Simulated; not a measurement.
# Formation energy of Bi_P in AgP₂

Bi on a P site (Bi_P) in AgP₂ (P2₁/c), in a supercell of 48 atoms, by LDA, at geometries from PBEsol. Formation energies are given with chemical potentials of the pure elements. For P that is the P-rich limit. Other conditions shift all charge states alike, by an amount that depends on the compounds of Bi too. The solid line is the lowest formation energy, dotted lines continue each charge state, and the slope is the charge.

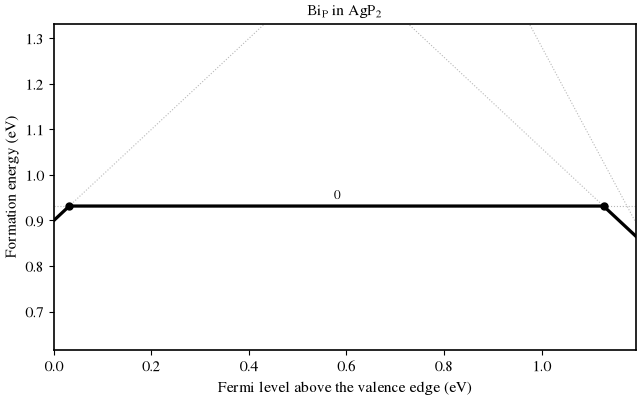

As the Fermi level rises through the gap, the lowest state goes +1 → 0 → −1. The transition levels are ε(+1/0) = 0.03 eV and ε(0/−1) = 1.13 eV above the valence edge. ε(+1/0) and ε(0/−1) lie so close to a band edge that a cell of 48 atoms can't tell them from shallow levels. ε(−1/−2) lies less than 0.2 eV outside the gap, too little to rule it out inside.

Charge states from +1 to −2 were run. The corrections for finite cell size reach 0.33 eV. The gap of 1.19 eV is that of LDA, which is as a rule too small; with a hybrid functional levels can move by several tenths of an eV too. Bi is taken from the pure element. If one of its compounds is more stable under these conditions, the defect costs more, by the same amount in every charge state. The host's structure is taken as given; whether AgP₂ has it at room conditions isn't tested.

Values given without a source come from calculations.

Measured cost of this study's runs, whether or not they are used above (48 atoms), all on 4 threads of AMD EPYC 9R45 (Zen 5), shared host:

| run | level | formula | charge | k-mesh | cutoff | runs | wall time |
| --- | --- | --- | --- | --- | --- | --- | --- |
| SCF | LDA | Ag16BiP31 | -2 | 1×1×1 | 420 eV | 1 | 4.7 s |
| SCF and fields at the nuclei | LDA, spin-polarised | Ag16BiP31 | -1 | 1×1×1 | 420 eV | 1 | 13 s |
| SCF | LDA | Ag16BiP31 | 0 | 1×1×1 | 420 eV | 1 | 4.4 s |
| SCF and fields at the nuclei | LDA, spin-polarised | Ag16BiP31 | 0 | 1×1×1 | 420 eV | 1 | 14 s |
| SCF and fields at the nuclei | LDA, spin-polarised | Ag16BiP31 | +1 | 1×1×1 | 420 eV | 2 | 13 s each |
| SCF | LDA | AgP2 | 0 | 1×1×1 | 420 eV | 1 | 4.5 s |
| place-levels (post-processing) | LDA | Ag16BiP31 | 0 | – | – | 1 | 0.37 s |

Each time is that of one step. Some steps read the files of earlier runs, which need not all be listed here.
